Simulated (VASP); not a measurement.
# In₂Au: electron bands

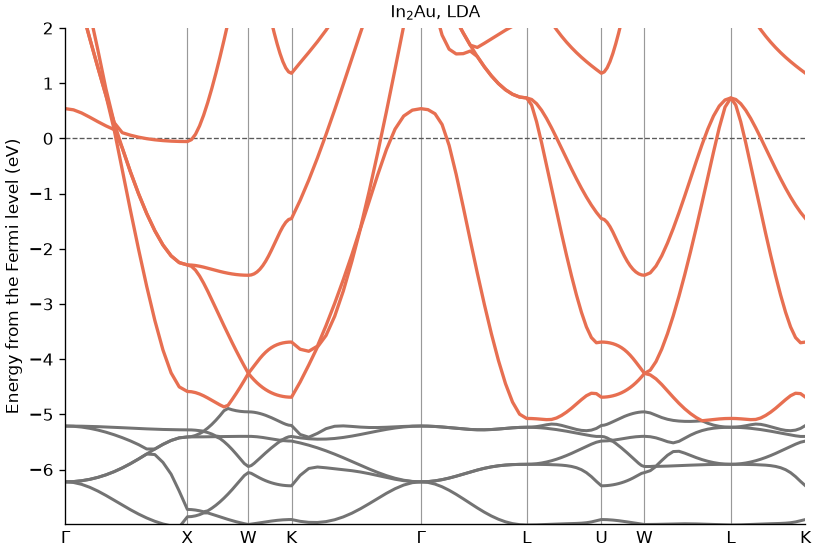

In₂Au, cubic, space group Fm3̄m (No. 225); a = 6.324 Å. These bands were calculated in VASP with the LDA functional (8 × 8 × 8 k-points). Zero is the Fermi level.

Four bands cross the Fermi level on these lines, so there is no gap. The lowest of them runs from −5.12 eV between L and W (about 33 % of the way from L) to 0.54 eV at Γ. Another, higher up, runs from −4.26 eV at W to 3.21 eV at Γ. The run leaves out spin–orbit coupling, which for Au and In splits and shifts bands noticeably.

The run (VASP, SCF and bands, LDA, In2Au, 3 atoms, k-mesh 8×8×8, cutoff 400 eV) took 29 s on 4 MPI ranks of Intel Xeon Platinum 8559C (Emerald Rapids), shared host.
